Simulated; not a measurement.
Single-point calculation, with input and output: CH2GaNS

- system: CH2GaNS (GaH2(NCS))
- method: RKS PBE0-D4/def2-SVP

The geometry comes from this level: PBE0-D4/def2-SVP.

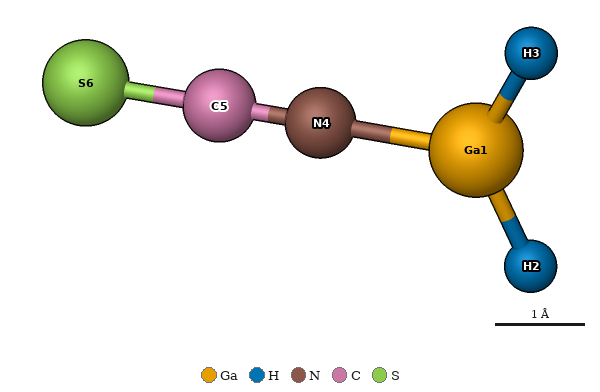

**Figure 1.** The input geometry (ball-and-stick view, seen at a tilt; atoms are numbered from 1 in the order of the input). Sticks mark near contacts. Bond lengths as drawn: C–N 1.20 Å, C–S 1.58 Å, Ga–H 1.55 Å and Ga–N 1.84 Å.

**Input file**
```yaml
crystal:
  periodic: [false, false, false]
  atoms:
    - {symbol: Ga, position_ang: [0.681502, 1.182929, 0.000237]}
    - {symbol: H, position_ang: [2.228850, 1.038048, 0.042027]}
    - {symbol: H, position_ang: [-0.214028, 2.453111, -0.039223]}
    - {symbol: N, position_ang: [-0.240632, -0.410144, -0.003026]}
    - {symbol: C, position_ang: [-0.835050, -1.446849, -0.001495]}
    - {symbol: S, position_ang: [-1.620642, -2.817086, 0.001469]}
basis:
  gaussian: {orbitals: def2-SVP, initial_orbitals: start.molden}
hamiltonian: {xc: pbe0, dispersion: d4}
output: {orbitals: {seedname: orbitals}}
```

Hardware: 4 threads of Intel Xeon, 15 GiB of memory available, shared host.

Launched with:
```bash
dft run in.yaml --threads 4 --pin off --events-out ev --progress --plain --max-ram 3916MiB
```

**What the program printed**
```
Functional definition: PBE0
  name "PBE0"
  cite "Adamo & Barone, J. Chem. Phys. 110, 6158 (1999) doi:10.1063/1.478522"
  cite "Perdew, Burke & Ernzerhof, Phys. Rev. Lett. 77, 3865 (1996) doi:10.1103/PhysRevLett.77.3865"
  parent pbe
  parameter a = 0.25
  parameter kappa = 0.804
  parameter beta = 0.06672455060314922
  exchange = (1 - a)*pbe_x(kappa = kappa, mu = beta*pi^2/3) + a*exact_x
  correlation = pbe_c(beta = beta)
875 factors; integrals over basis functions are off by at most 1.3e-3 eV
mean field evaluation 1: about -65747.3144 eV, gradient 4.7e-1 eV
mean field evaluation 2: about -65747.3934 eV, gradient 3.6e-4 eV
mean field evaluation 4: about -65747.3934 eV, gradient 9.0e-6 eV
mean field evaluation 8: about -65747.2300 eV, gradient 7.0e0 eV
mean field evaluation 16: about -65747.3934 eV, gradient 2.2e-3 eV
mean field -65747.39336039 eV, -2416.1721408105 hartree, gradient 9.0e-6 eV, S^2 0.000000; 1 other end points of the search recorded, 0 dependent functions left out
reference -65747.39338744 eV, -2416.1721418047 hartree; 31, 31 occupied and 57, 57 virtual orbitals, 875 factors
Total energy: -65747.51308222 eV, -2416.1765405067 hartree
```

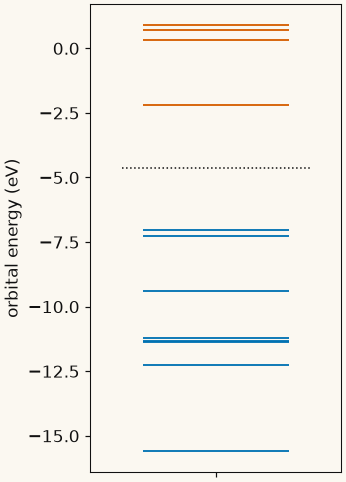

**Figure 2.** Orbital energies near the frontier; the dotted line parts filled from empty levels, and levels within 0.02 eV of each other stand side by side. Highest filled −7.04 eV, lowest empty −2.18 eV, 4.86 eV apart.

**Summary**

| quantity | value |
| --- | --- |
| outcome | converged |
| total energy | −65747.5131 eV |
| mean-field energy | −65747.3934 eV |
| dispersion energy | −0.1197 eV |
| SCF solution under orbital rotations | stable |
| HOMO | −7.04 eV |
| LUMO | −2.18 eV |
| wall time | 0.7 s (CPU time 2.2 s) |
| peak memory | 0.18 GiB |
